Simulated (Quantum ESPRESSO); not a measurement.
# Ce2SO2: parallel and opposed starts

Does Ce2SO2 prefer parallel or opposed moments, or none?

Method: PBE with U = 6 eV on Ce f (atomic projectors); plane waves with SSSP 1.3 efficiency PBE potentials, no spin-orbit coupling, in Quantum ESPRESSO 7.5.

## Step 1: Starting point

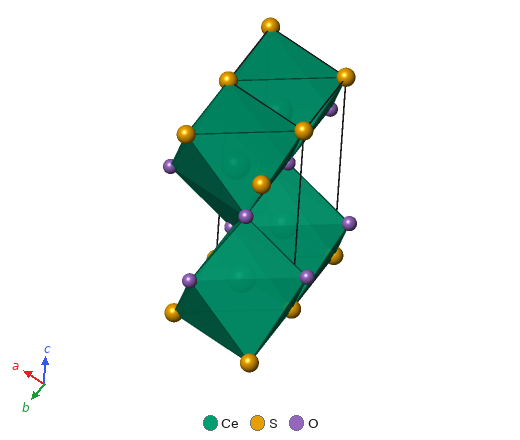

The cell as given, from a free direction (cerium teal, sulfur orange, oxygen purple). 1×2×1 cells are drawn. Bonds to atoms that aren't drawn are left out. Some periodic images of atoms are drawn too.

The cell comes from Materials Project 2023-11-01, a database of computed structures, and need not be the stable phase.

The settings of this session are cheaper than careful work needs (see the inputs), so it shows what such settings give, not the properties of the crystal.

## Step 2: Run 1, typed as ferro ++

The signs are those of the starting moments on the seeded atoms, the atoms that are given a moment.

The input, pw.in:

```
&CONTROL
  calculation = 'scf'
  prefix = 'pwscf'
  outdir = './tmp'
  pseudo_dir = './pseudo'
  disk_io = 'nowf'
/
&SYSTEM
  ibrav = 0
  celldm(1) = 8
  nat = 5
  ntyp = 3
  ecutwfc = 55
  ecutrho = 440
  nbnd = 28
  occupations = 'smearing'
  smearing = 'fd'
  degauss = 0.00734986
  nspin = 2
  starting_magnetization(1) = 0.0833
  starting_magnetization(2) = 0
  starting_magnetization(3) = 0
/
&ELECTRONS
  conv_thr = 1d-08
  electron_maxstep = 150
  mixing_beta = 0.3
/
ATOMIC_SPECIES
Ce    140.1160 Ce.paw.z_12.atompaw.wentzcovitch.v1.2.upf
S      32.0600 s_pbe_v1.4.uspp.F.UPF
O      15.9990 O.pbe-n-kjpaw_psl.0.1.UPF
CELL_PARAMETERS alat
   0.9399630996981    0.0000000000000    0.0000000000000
  -0.4699815498491    0.8140319229544    0.0000000000000
   0.0000000000000    0.0000000000000    1.6238957711985
ATOMIC_POSITIONS crystal
Ce      0.6666666700    0.3333333300    0.7202039700
Ce      0.3333333300    0.6666666700    0.2797960300
S       0.0000000000    0.0000000000    0.0000000000
O       0.3333333300    0.6666666700    0.6266647500
O       0.6666666700    0.3333333300    0.3733352500
K_POINTS automatic
4 4 2 0 0 0
HUBBARD {atomic}
U Ce-4f 6.0000
```

Launch:

```console
OMP_NUM_THREADS=1 mpirun -n 2 pw.x -nk 2 -in pw.in > pw.out
```

Log:

```text
Program PWSCF v.7.5 starts

     file Ce.paw.z_12.atompaw.wentzcovitch.v1.2.upf: wavefunction(s)  6S 0P 5D 0D 4F 0F renormalized
     file O.pbe-n-kjpaw_psl.0.1.UPF: wavefunction(s)  2P renormalized
     Message from routine setup:
     using ibrav=0 with symmetry is DISCOURAGED, use correct ibrav instead

     K-points division:     npool     =       2
     Subspace diagonalization in iterative solution of the eigenvalue problem:

     G-vector sticks info
     --------------------
     sticks:   dense  smooth     PW     G-vecs:    dense   smooth      PW
     Sum        1723     847    253                99165    35107    5385

     Using Slab Decomposition

     bravais-lattice index     =            0
     lattice parameter (alat)  =       8.0000  a.u.
     unit-cell volume          =     636.1805 (a.u.)^3
     number of atoms/cell      =            5
     number of atomic types    =            3
     number of electrons       =        42.00
     number of Kohn-Sham states=           28
     kinetic-energy cutoff     =      55.0000  Ry
     charge density cutoff     =     440.0000  Ry
     scf convergence threshold =      1.0E-08
     mixing beta               =       0.3000
     number of iterations used =            8  plain     mixing
     Exchange-correlation= SLA  PW   PBX  PBC
                           (   1   4   3   4   0   0   0)
     Hubbard projectors: atomic
     Hubbard parameters of DFT+U (Dudarev formulation) in eV:
     U(Ce-4f) =  6.0000

     Internal variables: lda_plus_u =T, lda_plus_u_kind = 0

     Internal variables: orbital_resolved =F, hub_pot_fix =F, apply_U = F

     celldm(1)=   8.000000  celldm(2)=   0.000000  celldm(3)=   0.000000
     celldm(4)=   0.000000  celldm(5)=   0.000000  celldm(6)=   0.000000

     crystal axes: (cart. coord. in units of alat)
               a(1) = (   0.939963   0.000000   0.000000 )
               a(2) = (  -0.469982   0.814032   0.000000 )
               a(3) = (   0.000000   0.000000   1.623896 )

     reciprocal axes: (cart. coord. in units 2 pi/alat)
               b(1) = (  1.063872  0.614227 -0.000000 )
               b(2) = (  0.000000  1.228453  0.000000 )
               b(3) = (  0.000000 -0.000000  0.615803 )

     PseudoPot. # 1 for Ce read from file:
     Ce.paw.z_12.atompaw.wentzcovitch.v1.2.upf
     Pseudo is Projector augmented-wave + core cor, Zval = 12.0
     Generated using ATOMPAW code
     Shape of augmentation charge: BESSEL
     Using radial grid of 1102 points,  8 beta functions with:
                l(1) =   0
                l(2) =   0
                l(3) =   1
                l(4) =   1
                l(5) =   2
                l(6) =   2
                l(7) =   3
                l(8) =   3
     Q(r) pseudized with 0 coefficients

     PseudoPot. # 2 for S  read from file:
     s_pbe_v1.4.uspp.F.UPF
     Pseudo is Ultrasoft + core correction, Zval =  6.0
     Generated by new atomic code, or converted to UPF format
     Using radial grid of  907 points,  6 beta functions with:
                l(1) =   0
                l(2) =   0
                l(3) =   1
                l(4) =   1
                l(5) =   2
                l(6) =   2
     Q(r) pseudized with  8 coefficients,  rinner =    1.300   1.300   1.300
                                                       1.300   1.300

     PseudoPot. # 3 for O  read from file:
     O.pbe-n-kjpaw_psl.0.1.UPF
     Pseudo is Projector augmented-wave + core cor, Zval =  6.0
     Generated using "atomic" code by A. Dal Corso  v.5.0.99 svn rev. 10869
     Shape of augmentation charge: BESSEL
     Using radial grid of 1095 points,  4 beta functions with:
                l(1) =   0
                l(2) =   0
                l(3) =   1
                l(4) =   1
     Q(r) pseudized with 0 coefficients

     atomic species   valence    mass     pseudopotential
     Ce               12.00   140.11600     Ce( 1.00)
     S                 6.00    32.06000     S ( 1.00)
     O                 6.00    15.99900     O ( 1.00)

     Starting magnetic structure
     atomic species   magnetization
     Ce              0.083
     S               0.000
     O               0.000

     12 Sym. Ops., with inversion, found

   Cartesian axes

     site n.     atom                  positions (alat units)
         1        Ce     tau(   1) = (   0.4699816   0.2713440   1.1695362  )
         2        Ce     tau(   2) = (  -0.0000000   0.5426880   0.4543596  )
         3        S      tau(   3) = (   0.0000000   0.0000000   0.0000000  )
         4        O      tau(   4) = (  -0.0000000   0.5426880   1.0176382  )
         5        O      tau(   5) = (   0.4699816   0.2713440   0.6062575  )

     number of k points=     8  Fermi-Dirac smearing, width (Ry)=  0.0073
                       cart. coord. in units 2pi/alat
        k(    1) = (   0.0000000   0.0000000   0.0000000), wk =   0.0312500
        k(    2) = (   0.0000000   0.0000000  -0.3079015), wk =   0.0312500
        k(    3) = (   0.0000000   0.3071133   0.0000000), wk =   0.1875000
        k(    4) = (   0.0000000   0.3071133  -0.3079015), wk =   0.1875000
        k(    5) = (   0.0000000  -0.6142265   0.0000000), wk =   0.0937500
        k(    6) = (   0.0000000  -0.6142265  -0.3079015), wk =   0.0937500
        k(    7) = (   0.2659679   0.4606699   0.0000000), wk =   0.1875000
        k(    8) = (   0.2659679   0.4606699  -0.3079015), wk =   0.1875000

     Dense  grid:    99165 G-vectors     FFT dimensions: (  54,  54,  90)

     Smooth grid:    35107 G-vectors     FFT dimensions: (  36,  36,  64)

     Generating pointlists ...
     new r_m :   0.2324 (alat units)  1.8588 (a.u.) for type    1
     new r_m :   0.2920 (alat units)  2.3357 (a.u.) for type    2
     new r_m :   0.2324 (alat units)  1.8588 (a.u.) for type    3

     Initial potential from superposition of free atoms

     starting charge      41.9860, renormalised to      42.0000

     STARTING HUBBARD OCCUPATIONS:

     =================== HUBBARD OCCUPATIONS ===================
     ------------------------ ATOM    1 ------------------------
     Tr[ns(  1)] (up, down, total) =   1.00000  0.00000  1.00000
     Atomic magnetic moment for atom   1 =   1.00000
     [... lines left out ...]
     ------------------------ ATOM    2 ------------------------
     Tr[ns(  2)] (up, down, total) =   1.00000  0.00000  1.00000
     Atomic magnetic moment for atom   2 =   1.00000
     [... lines left out ...]
     Number of occupied Hubbard levels =    2.0000

     Atomic wfc used for Hubbard projectors are NOT orthogonalized

     Starting wfcs are   76 randomized atomic wfcs
     Checking if some PAW data can be deallocated...

     Self-consistent Calculation

     iteration #  1     ecut=    55.00 Ry     beta= 0.30
     Davidson diagonalization with overlap
     ethr =  1.00E-02,  avg # of iterations =  2.2

     =================== HUBBARD OCCUPATIONS ===================
     ------------------------ ATOM    1 ------------------------
     Tr[ns(  1)] (up, down, total) =   0.24884  0.10945  0.35829
     Atomic magnetic moment for atom   1 =   0.13939
     [... lines left out ...]
     ------------------------ ATOM    2 ------------------------
     Tr[ns(  2)] (up, down, total) =   0.24884  0.10945  0.35829
     Atomic magnetic moment for atom   2 =   0.13939
     [... lines left out ...]
     Number of occupied Hubbard levels =    0.7166

     total energy              =   -1071.81560657 Ry
     estimated scf accuracy    <       2.25232578 Ry

     total magnetization       =     0.67 Bohr mag/cell
     absolute magnetization    =     0.78 Bohr mag/cell

     iteration #  2     ecut=    55.00 Ry     beta= 0.30
     Davidson diagonalization with overlap
     ethr =  5.36E-03,  avg # of iterations =  4.4

     total energy              =   -1072.26733246 Ry
     estimated scf accuracy    <       0.47039113 Ry

     total magnetization       =     2.00 Bohr mag/cell
     absolute magnetization    =     2.21 Bohr mag/cell

     iteration #  3     ecut=    55.00 Ry     beta= 0.30
     Davidson diagonalization with overlap
     ethr =  1.12E-03,  avg # of iterations =  4.5

     negative rho (up, down):  0.000E+00 8.233E-04

     total energy              =   -1072.09066622 Ry
     estimated scf accuracy    <       0.31116551 Ry

     total magnetization       =     2.00 Bohr mag/cell
     absolute magnetization    =     2.23 Bohr mag/cell

     [... further iterations left out ...]

     iteration # 41     ecut=    55.00 Ry     beta= 0.30
     Davidson diagonalization with overlap
     ethr =  1.34E-10,  avg # of iterations =  8.8

     negative rho (up, down):  0.000E+00 8.615E-03

     total energy              =   -1072.17019897 Ry
     estimated scf accuracy    <       0.00000003 Ry

     total magnetization       =     2.00 Bohr mag/cell
     absolute magnetization    =     2.15 Bohr mag/cell

     iteration # 42     ecut=    55.00 Ry     beta= 0.30
     Davidson diagonalization with overlap
     ethr =  7.45E-11,  avg # of iterations =  4.9

     negative rho (up, down):  0.000E+00 8.614E-03

     total energy              =   -1072.17019897 Ry
     estimated scf accuracy    <       0.00000002 Ry

     total magnetization       =     2.00 Bohr mag/cell
     absolute magnetization    =     2.15 Bohr mag/cell

     iteration # 43     ecut=    55.00 Ry     beta= 0.30
     Davidson diagonalization with overlap
     ethr =  5.93E-11,  avg # of iterations =  3.8

     negative rho (up, down):  0.000E+00 8.615E-03

     total energy              =   -1072.17019899 Ry
     estimated scf accuracy    <       0.00000001 Ry

     total magnetization       =     2.00 Bohr mag/cell
     absolute magnetization    =     2.15 Bohr mag/cell

     iteration # 44     ecut=    55.00 Ry     beta= 0.30
     Davidson diagonalization with overlap
     ethr =  2.39E-11,  avg # of iterations =  4.1

     negative rho (up, down):  0.000E+00 8.617E-03

     Magnetic moment per site  (integrated on atomic sphere of radius R)
     atom   1 (R=0.232)  charge=  7.3488  magn=  0.9233
     atom   2 (R=0.232)  charge=  7.3488  magn=  0.9233
     atom   3 (R=0.292)  charge=  5.6216  magn= -0.0010
     atom   4 (R=0.232)  charge=  6.3013  magn= -0.0159
     atom   5 (R=0.232)  charge=  6.3013  magn= -0.0159

     End of self-consistent calculation

     =================== HUBBARD OCCUPATIONS ===================
     ------------------------ ATOM    1 ------------------------
     Tr[ns(  1)] (up, down, total) =   1.06970  0.10694  1.17664
     Atomic magnetic moment for atom   1 =   0.96276
     [... lines left out ...]
     ------------------------ ATOM    2 ------------------------
     Tr[ns(  2)] (up, down, total) =   1.06970  0.10694  1.17664
     Atomic magnetic moment for atom   2 =   0.96276
     [... lines left out ...]
     Number of occupied Hubbard levels =    2.3533

     [... lines left out ...]
     the Fermi energy is    11.5811 ev

!    total energy              =   -1072.17019900 Ry
     estimated scf accuracy    <          4.1E-10 Ry
     smearing contrib. (-TS)   =      -0.00000007 Ry
     internal energy E=F+TS    =   -1072.17019893 Ry

     The total energy is F=E-TS. E is the sum of the following terms:
     one-electron contribution =     -37.29327850 Ry
     hartree contribution      =      47.87665684 Ry
     xc contribution           =     -51.27909353 Ry
     ewald contribution        =    -202.74674451 Ry
     Hubbard energy            =       0.08809355 Ry
     one-center paw contrib.   =    -828.81583278 Ry

     total magnetization       =     2.00 Bohr mag/cell
     absolute magnetization    =     2.15 Bohr mag/cell

     convergence has been achieved in  44 iterations

=------------------------------------------------------------------------------=
   JOB DONE.
=------------------------------------------------------------------------------=
```

Wall time 5.2 min (2 MPI ranks of Arm Neoverse V1, shared host); peak memory 1.2 GiB; 10 min of CPU time.

Spin moment in the atom's sphere by atom:

```csv
atom,spin moment in the atom's sphere (μB)
Ce1,0.923
Ce2,0.923
S3,-0.001
O4,-0.016
O5,-0.016
```

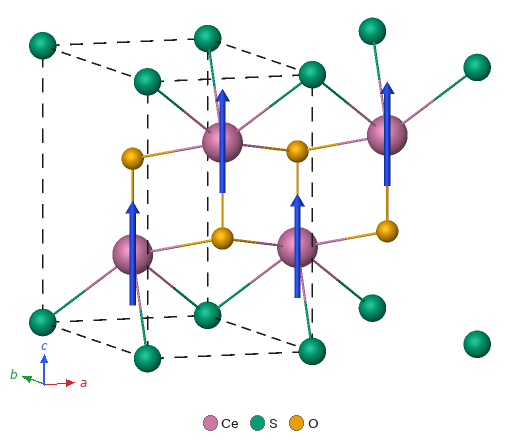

Spin moment in the atom's sphere as arrows, the longest 0.923 μB. Up and down stand for the sign. Arrows give size and sign along the axis of quantisation, drawn up and down the page. Bonds to atoms that aren't drawn are left out. 2×1×1 cells are drawn. Some periodic images of atoms are drawn too.

Read from the output:

| Quantity | Value |
| --- | --- |
| smearing term TS | 9.38e-7 eV |
| magnetization | 2 μB |
| absolute magnetization | 2.151 μB |
| final state | ferromagnetic |

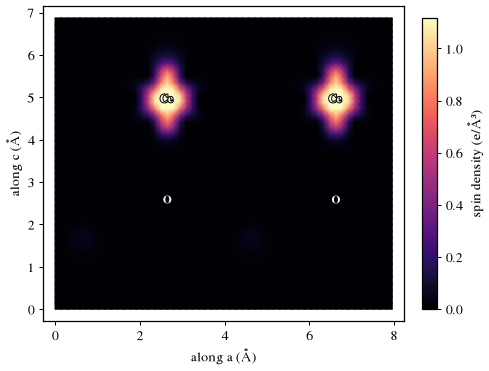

Spin density in the ac plane at fractional y = 0.333, with atoms of Ce and O within 0.2 Å of it.

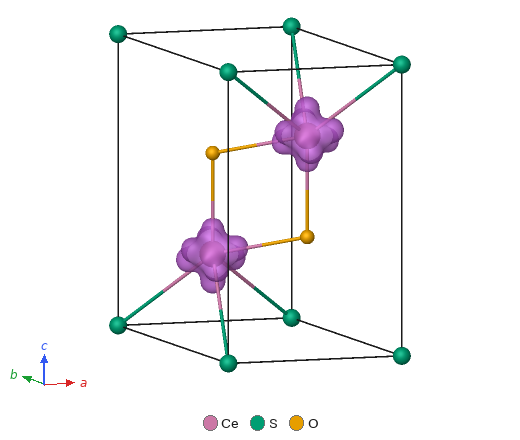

Surface of spin density = 0.23 e/Å³, which holds about 70 % of the integral of its size. Bonds to atoms that aren't drawn are left out.

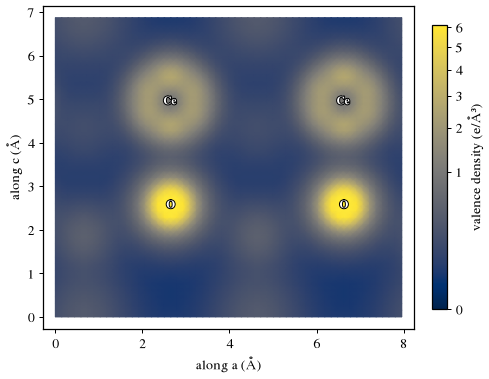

Valence density in the ac plane at fractional y = 0.333, with atoms of Ce and O within 0.2 Å of it. It is the smooth field of the valence electrons, not physical close to the nuclei. The colour scale is stretched toward low values.

(Part 1 of 2 ends here.)

[Logs and program files are shortened in this print: banners, set-up blocks, solver, clock and traceback lines can be left out without a mark of their own.]

[Logs are printed without paths, hosts, clocks, repeated set-up lines and the standing remarks that a program may print on its own settings, such as how far it seeks lower states.]

[Hosts, paths, dates, database ids (printed as entryN), source tags and the programs' standing remarks are cut or masked in the printed files.]

[Where a cell is said to come from a database of computed structures, the database is the Materials Project.]
